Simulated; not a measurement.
C$_{2}$H$_{5}$GeN: single-point calculation

The run: single-point calculation of C$_{2}$H$_{5}$GeN. Method and program: RKS PBE0-D4/def2-SVP.

The geometry comes from this level: PBE0-D4/def2-TZVP.

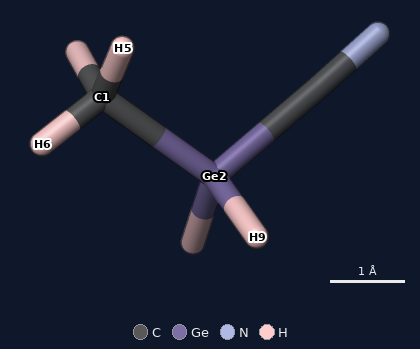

*The structure (stick view, seen at a tilt; atoms are numbered from 1 in the order of the input). Sticks mark near contacts.*

## Input file
```yaml
crystal:
  periodic: [false, false, false]
  atoms:
    - {symbol: C, position_ang: [-0.667480, 0.845754, -0.737579]}
    - {symbol: Ge, position_ang: [-0.133012, -0.346059, 0.698530]}
    - {symbol: C, position_ang: [1.588799, -1.087073, 0.230322]}
    - {symbol: N, position_ang: [2.614746, -1.513668, -0.072881]}
    - {symbol: H, position_ang: [0.066875, 1.642677, -0.853104]}
    - {symbol: H, position_ang: [-1.637993, 1.287174, -0.508547]}
    - {symbol: H, position_ang: [-0.741010, 0.292027, -1.673361]}
    - {symbol: H, position_ang: [-1.073610, -1.544371, 0.865442]}
    - {symbol: H, position_ang: [0.071185, 0.377238, 2.034078]}
basis:
  gaussian: {orbitals: def2-SVP}
hamiltonian: {xc: pbe0, dispersion: d4}
output: {orbitals: {seedname: orbitals}}
```

## What the program printed
```
Functional definition: PBE0
  name "PBE0"
  cite "Adamo & Barone, J. Chem. Phys. 110, 6158 (1999) doi:10.1063/1.478522"
  cite "Perdew, Burke & Ernzerhof, Phys. Rev. Lett. 77, 3865 (1996) doi:10.1103/PhysRevLett.77.3865"
  parent pbe
  parameter a = 0.25
  parameter kappa = 0.804
  parameter beta = 0.06672455060314922
  exchange = (1 - a)*pbe_x(kappa = kappa, mu = beta*pi^2/3) + a*exact_x
  correlation = pbe_c(beta = beta)
1010 factors; integrals over basis functions are off by at most 1.4e-3 eV
mean field evaluation 1: about -60135.3649 eV, gradient 5.3e1 eV
mean field evaluation 2: about -60128.5364 eV, gradient 7.5e1 eV
mean field evaluation 4: about -60141.7498 eV, gradient 3.2e0 eV
mean field evaluation 8: about -60141.9107 eV, gradient 2.7e-1 eV
mean field evaluation 16: about -60141.9109 eV, gradient 3.3e-5 eV
mean field -60141.91088218 eV, -2210.1744592686 hartree, gradient 3.3e-5 eV, S^2 0.000000; 0 other end points of the search recorded, 0 dependent functions left out
reference -60141.91090759 eV, -2210.1744602025 hartree; 28, 28 occupied and 71, 71 virtual orbitals, 1010 factors
Total energy: -60142.04413048 eV, -2210.1793560536 hartree
```

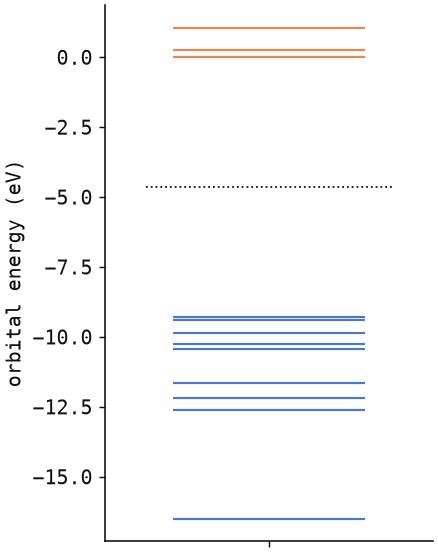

*Orbital energies near the frontier; the dotted line parts filled from empty levels, and levels within 0.02 eV of each other stand side by side.*

Highest filled −9.29 eV, lowest empty 0.02 eV, 9.31 eV apart.

## Results in brief

| quantity | value |
| --- | --- |
| outcome | converged |
| total energy | −60142.0441 eV |
| mean-field energy | −60141.9109 eV |
| dispersion energy | −0.1332 eV |
| SCF solution under orbital rotations | stable |
| HOMO | −9.29 eV |
| LUMO | 0.02 eV |
| hardware | 2 CPU threads, shared host |
| wall time | 2.4 s (CPU time 2.5 s) |
| peak memory | 0.2 GiB |
